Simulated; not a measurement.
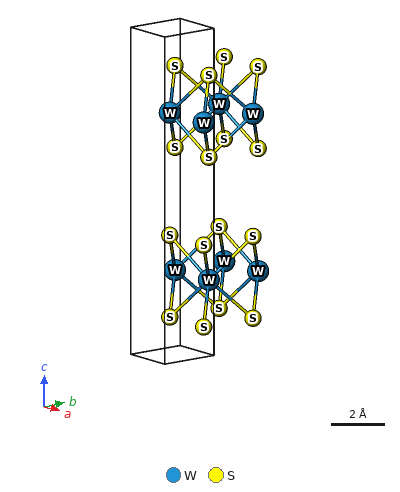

The structure as given in the input (ball-and-stick view of the cell of the calculation, repeated 2 × 2 × 1, seen slightly off an axis). Near neighbours in the crystal (not all of them lie inside the picture): W has 6 S at 2.41 Å; S has 3 W at 2.41 Å.

## Run report: WS$_{2}$, single-point calculation

The run: single-point calculation of WS$_{2}$ (P6₃/mmc, 6 atoms in the cell). Method and program: independent-particle optics of PBE bands, plane waves, PAW, no spin polarisation.

The structure derives from an entry of the Crystallography Open Database. The geometry comes from this level: r2scan-rvv10. It belongs to a series of runs on one base structure; here: scissors to the HSE06 direct gap.

## The input
```yaml
crystal:
  lattice:
    - [3.1699447086, 0.0, 0.0]
    - [-1.5849723543, 2.7452526462, 0.0]
    - [0.0, 0.0, 12.4911157636]
  atoms:
    - { symbol: W, position: [0.3333333333, 0.6666666667, 0.25] }
    - { symbol: W, position: [0.6666666667, 0.3333333333, 0.75] }
    - { symbol: S, position: [0.3333333333, 0.6666666667, 0.6248924623] }
    - { symbol: S, position: [0.6666666667, 0.3333333333, 0.1248924623] }
    - { symbol: S, position: [0.3333333333, 0.6666666667, 0.8751075377] }
    - { symbol: S, position: [0.6666666667, 0.3333333333, 0.3751075377] }
kpoints:
  mp_grid: { grid: [9, 9, 2] }
hamiltonian:
  xc: pbe
scf:
  occupations: { method: fixed }
output:
  optics:
    e_range: [0, 12]
    de: 0.05
    sigma: 0.1
    bands: { spectra_wanted_up_to: 12 }
    scissors: 0.485
```

Hardware: 4 threads of Arm Neoverse V1, 24 GiB of memory available, shared host.

Command:
```bash
dft run input.yaml --threads 4 --pin off --max-ram 5529MiB --backend cpu --events-out ev --progress --plain --runs-dir out
```

## What the program printed
```
Engine: dft, aarch64-unknown-linux-gnu
Pseudopotentials: kind: paw
Pseudopotential: W, paw, valence charge 14, recommended cutoff 420 eV (normal), W.paw
Pseudopotential: S, paw, valence charge 6, recommended cutoff 420 eV (normal), S.paw
Functional definition: PBE
  parameter kappa = 0.804
  parameter beta = 0.06672455060314922
  exchange = pbe_x(kappa = kappa, mu = beta*pi^2/3)
  correlation = pbe_c(beta = beta)
Crystal: 6 atoms, lattice volume = 108.701 Å³
Basis set: ecut = 420 eV, 2105 PW (Γ)
Bands: 32, of which v1, the nominal top of the filled ones, is band 26 counted from 1 (25 counted from 0)
Symmetry: 24 space group operations
Space group: P63/mmc (ITA 194), of the structure as read, at distance tolerance 4.8e-5 Å
k-points: 24 of 162
Non-local potential: W, projectors of the file, l = 0: 3, l = 1: 2, l = 2: 2, l = 3: 1
Non-local potential: S, projectors of the file, l = 0: 2, l = 1: 2, l = 2: 2
PAW form: soft (Blöchl's): semilocal exchange-correlation on the pseudo side does not see the compensation charge
PAW one-centre angular grid: W, 590 points (default); XC on 64 Gauss nodes
PAW one-centre angular grid: S, 110 points (default); XC on 64 Gauss nodes
Initial density: superposition of atomic densities (neutral atoms: chi_scale 0, normalization atom), corrected by the library's trained network
Initial wavefunctions: pseudopotential atomic-orbital guess
Functional: x = pbe(κ = 0.804, μ = 0.2195149727645171), c = pbe(β = 0.06672455060314922)
SCF iter   1: F=—  HF=-24382.779985 eV  |F-HF|=—  |Δ(HF+E_count)|=         —  Δρ=5.15e-3  dr2=1.66e-2  ethr=1.77e-3  ⟨swp⟩=5.0  Hψ=3081  notcnv=0  defer=68
preconditioner: auto → Resta (q_TF=auto, 2.413 Å⁻¹)  ε∞=7.4  [insulator: Δε(μ)=1.140 eV  Ē_g=8.416 eV  n_scr=26 (ndim 8)  ℏωp=21.4 eV  f_vac=0.024  ε∞_Penn≈7.4]
SCF iter   2: F=—  HF=-24382.784429 eV  |F-HF|=—  |Δ(HF+E_count)|=   4.44e-3  Δρ=2.75e-3  dr2=2.15e-3  ethr=3.19e-5  ⟨swp⟩=2.1  Hψ=1273  notcnv=0  defer=92
SCF iter   3: F=—  HF=-24382.788109 eV  |F-HF|=—  |Δ(HF+E_count)|=   3.68e-3  Δρ=1.23e-3  dr2=4.73e-4  ethr=4.14e-6  ⟨swp⟩=2.0  Hψ=1110  notcnv=0  defer=94
SCF iter   4: F=—  HF=-24382.789095 eV  |F-HF|=—  |Δ(HF+E_count)|=   9.87e-4  Δρ=6.39e-5  dr2=5.07e-6  ethr=9.10e-7  ⟨swp⟩=2.0  Hψ=1192  notcnv=0  defer=94
SCF iter   5: F=—  HF=-24382.789099 eV  |F-HF|=—  |Δ(HF+E_count)|=   3.32e-6  Δρ=1.31e-5  dr2=2.06e-7  ethr=9.75e-9  ⟨swp⟩=2.0  Hψ=1253  notcnv=0  defer=40
SCF iter   6: F=—  HF=-24382.789099 eV  |F-HF|=—  |Δ(HF+E_count)|=   6.03e-8  Δρ=4.18e-6  dr2=2.68e-8  ethr=3.95e-10  ⟨swp⟩=2.5  Hψ=1204  notcnv=0  defer=41
SCF iter   7: F=—  HF=-24382.789099 eV  |F-HF|=—  |Δ(HF+E_count)|=   1.49e-8  Δρ=9.47e-7  dr2=1.76e-9  ethr=5.15e-11  ⟨swp⟩=2.0  Hψ=1112  notcnv=0  defer=40
SCF iter   8: F=—  HF=-24382.789099 eV  |F-HF|=—  |Δ(HF+E_count)|=   1.06e-9  Δρ=1.61e-7  dr2=4.57e-11  ethr=3.38e-12  ⟨swp⟩=2.0  Hψ=1152  notcnv=0  defer=40
SCF iter   9: F=-24382.789099 eV  HF=-24382.789099 eV  |F-HF|=1.82e-11  |Δ(HF+E_count)|=  4.73e-11  Δρ=3.12e-8  dr2=1.22e-12  ethr=1.00e-12  ⟨swp⟩=8.9  Hψ=2895  notcnv=0
SCF 1 converged in 9 iterations: F = -24382.789099 eV  dr2 = 1.22e-12
  greatest PAW one-centre occupation: 1.000 electrons in one spin orbital (limit 2), on the W atom at site 1 (counted from 0), in its partial waves of l = 0
NSCF: frozen V_eff on 24 k-points
Optics k sum: 0 of 24 k-points
Optics k sum: 2 of 24 k-points
Optics k sum: 3 of 24 k-points
Optics k sum: 4 of 24 k-points
Optics k sum: 5 of 24 k-points
Optics k sum: 6 of 24 k-points
Optics k sum: 8 of 24 k-points
Optics k sum: 9 of 24 k-points
Optics k sum: 10 of 24 k-points
Optics k sum: 11 of 24 k-points
Optics k sum: 12 of 24 k-points
Optics k sum: 14 of 24 k-points
Optics k sum: 15 of 24 k-points
Optics k sum: 16 of 24 k-points
Optics k sum: 17 of 24 k-points
Optics k sum: 18 of 24 k-points
Optics k sum: 20 of 24 k-points
Optics k sum: 21 of 24 k-points
Optics k sum: 22 of 24 k-points
Optics k sum: 23 of 24 k-points
Optics k sum: 24 of 24 k-points
Optics k sum: 0 of 24 k-points
Optics k sum: 2 of 24 k-points
Optics k sum: 3 of 24 k-points
Optics k sum: 4 of 24 k-points
Optics k sum: 5 of 24 k-points
Optics k sum: 6 of 24 k-points
Optics k sum: 8 of 24 k-points
Optics k sum: 9 of 24 k-points
Optics k sum: 10 of 24 k-points
Optics k sum: 11 of 24 k-points
Optics k sum: 12 of 24 k-points
Optics k sum: 14 of 24 k-points
Optics k sum: 15 of 24 k-points
Optics k sum: 16 of 24 k-points
Optics k sum: 17 of 24 k-points
Optics k sum: 18 of 24 k-points
Optics k sum: 20 of 24 k-points
Optics k sum: 21 of 24 k-points
Optics k sum: 22 of 24 k-points
Optics k sum: 23 of 24 k-points
Optics k sum: 24 of 24 k-points
NSCF: frozen V_eff on 1 k-points
NSCF: frozen V_eff on 1 k-points
output.optics: what the bands over the 58 summed would add to eps1, eps2 and the energy-loss function is held between a lower and an upper bound (7 Lanczos steps). eps1, eps2 and their loss function (loss_summed_bands) are given on every row as the summed bands alone make them. Along an axis, on a row where the two bounds hold the loss function to about 1 % of the greater of itself and 0.5 % of |1/eps|, its cell (loss_completed) is given, with the completed eps1 and eps2 that it is formed of (a cell that is left empty reads nan in the table and null in the record). The two bounds hold it so along every axis on all 241 rows up to 12.000 eV. The run works to bound the rows up to 12.000 eV and no higher ones: a peak of the loss function over that energy may be left empty with no warning. To have the run work for it, set output.optics.bands.spectra_wanted_up_to to a higher energy. perfect_screening_sum, loss_f_sum_n_eff and, beside carriers, perfect_screening_limit are those of loss_summed_bands: over the bounded function the two sums would run over rows that are not all bounded, and lack what the bands left out lay past the top of the energy grid. Bounded is said of the bands left out alone, which are those that the basis at basis.ecutwfc holds: it says nothing of that cutoff, of the k-point mesh, of what the sum inside its cells errs by (eps2_relative_error), of the factors of all_electron_strengths, nor of how far the SCF is converged. The bands left out are taken at the k-points, and what their mean over the points' cells stands off that by is in neither bound: the run's estimate of it, which the test of a row counts in, is 0.06 % of |eps| at the most among the values given; where the mean stood off by over 0.5 % the points' spread read 0.1 to 3 times that
SCF converged after 9 iterations
Free energy (F): -24382.789099 eV
Harris-Foulkes:  -24382.789099 eV  (|F-HF|=1.82e-11)
Internal energy: -24382.789099 eV  (E = F + TS)
E sigma→0 (E₀):  -24382.789099 eV
Fermi energy:    11.367152 eV
--- Per-component energies (eV) ---
  E_band       = -390.636998
  E_kinetic    = 1333.762127
  E_local      = -3634.468504  (includes V_loc(G=0)·N_el)
  E_nonlocal   = 114.752695
  E_hartree    = 1448.153324
  E_xc         = -924.812084
  E_vxc        = -830.744916  (∫ρ·V_xc dr)
  E_paw        = -19526.319277  (= ΣΔE_a)
  E_vpaw       = -270.244933  (= ΣTr[D̂ρ^β])
  E_aug_tail   = -0.000128  (compensation charges beyond the density's cutoff)
  E_ewald      = -3193.857252
  E_smearing   = -0.000000  (= −TS)
  E_closure    = 0.000000  (closes the sum)
  Σ components = -24382.789099   (vs F -24382.789099, Δ=0.00e0)
--- Band table (eV; the first three rows and the last of 24) ---
  k-point 0: bands = ["-63.1812", "-63.1812", "-27.4732", "-27.4731", "-27.3095", "-27.3095", "-27.3095", "-27.3095", "-4.2015", "-4.0156", "-2.6204", "-2.2612", "3.8562", "4.7745", "7.6823", "7.8417", "7.8417", "7.8531", "7.8531", "9.0798", "9.0798", "9.1223", "9.1223", "9.7871", "10.2501", "11.3672", "13.6478", "13.6478", "13.6557", "13.6557", "13.7430", "13.7430"]
  k-point 1: bands = ["-63.1812", "-63.1812", "-27.4732", "-27.4732", "-27.3095", "-27.3095", "-27.3095", "-27.3095", "-4.1168", "-4.1168", "-2.4353", "-2.4353", "4.2593", "4.2593", "7.8473", "7.8473", "7.8473", "7.8473", "8.5472", "8.5472", "9.1010", "9.1010", "9.1010", "9.1010", "11.0563", "11.0563", "13.6445", "13.6445", "13.6445", "13.6445", "13.8259", "13.8259"]
  k-point 2: bands = ["-63.1791", "-63.1791", "-27.4656", "-27.4656", "-27.3514", "-27.3514", "-27.3192", "-27.3192", "-3.9964", "-3.8109", "-2.5364", "-2.1966", "4.0991", "5.0146", "7.3297", "7.3554", "7.3556", "8.0372", "8.0572", "8.3805", "8.7687", "8.8178", "9.1425", "9.9902", "10.2490", "10.9894", "13.3354", "13.5036", "13.5538", "13.6190", "13.6466", "13.7348"]
  k-point 23: bands = ["-63.1611", "-63.1611", "-27.5705", "-27.5705", "-27.5352", "-27.5352", "-27.3999", "-27.3999", "-1.6252", "-1.6252", "-1.5224", "-1.5224", "4.8963", "4.8963", "5.3109", "5.3109", "6.2021", "6.2021", "6.6711", "6.6711", "7.5841", "7.5841", "8.3224", "8.3224", "10.7177", "10.7177", "12.5843", "12.5843", "14.0215", "14.0215", "14.7965", "14.7965"]
```

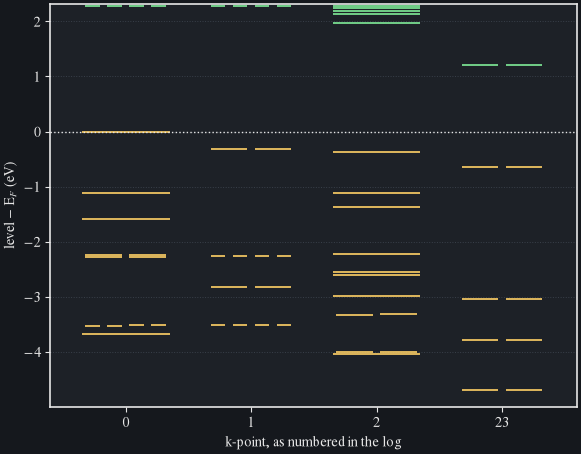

Kohn–Sham levels near the Fermi level (dotted) at the few k-points that the log prints; levels within 0.02 eV of each other stand side by side. Among these points the highest filled and lowest empty levels are 1.22 eV apart; the gap on the full mesh, 1.15 eV, has an edge at a point that isn't printed.

## Key numbers

```csv
quantity,value
outcome,converged
space group (tolerance 0.01 Å),P6₃/mmc (194)
electrons treated,52
free energy,−24382.7891 eV
Fermi energy,11.367 eV
gap on the k-point mesh,1.15 eV
wall time,48 s (CPU time 3.1 min)
peak memory,1.1 GiB
```

## Notes

Spin–orbit coupling is left out, which matters for W.
